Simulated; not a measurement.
# Relaxation around an S vacancy in MgS

An S vacancy in MgS, a crystal with space group Fm3̄m: charge state +1, in a supercell of 31 atoms whose total spin moment was set to 1 μB. The atoms were relaxed with PBEsol.

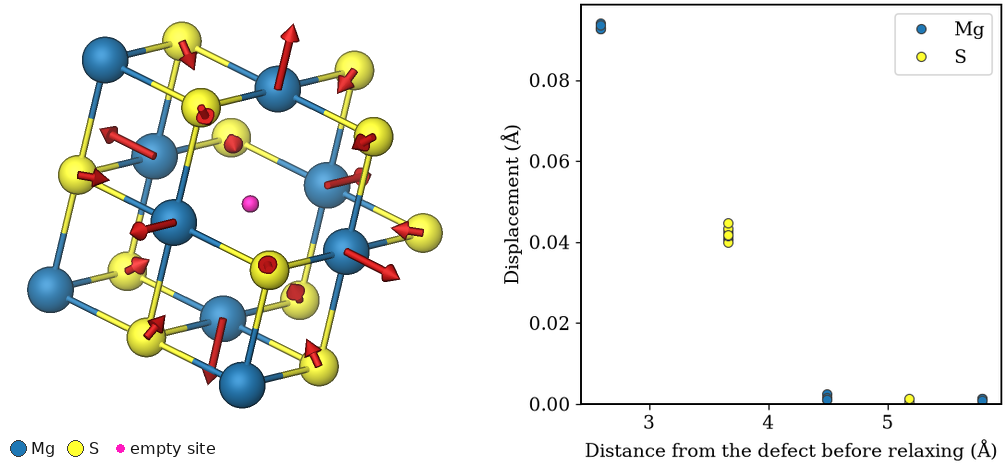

Left: the surroundings of the defect before relaxing, with arrows 16 times as long as the displacements. Right: how far each atom moves.

The nearest neighbours of the empty site are six Mg. Their distance from it grows from 2.59 to 2.68 Å on average. The largest displacement is 0.09 Å; beyond 4.5 Å, half the shortest distance between a defect and its periodic image, no atom moves by more than 0.01 Å.

Cost of the run (relaxation of atoms, PBEsol, spin-polarised, Mg16S15, 31 atoms, charge +1, k-mesh 1×1×1, cutoff 420 eV): 5.6 s of wall time on 4 threads of Intel Xeon 6975P-C (Granite Rapids), shared host.
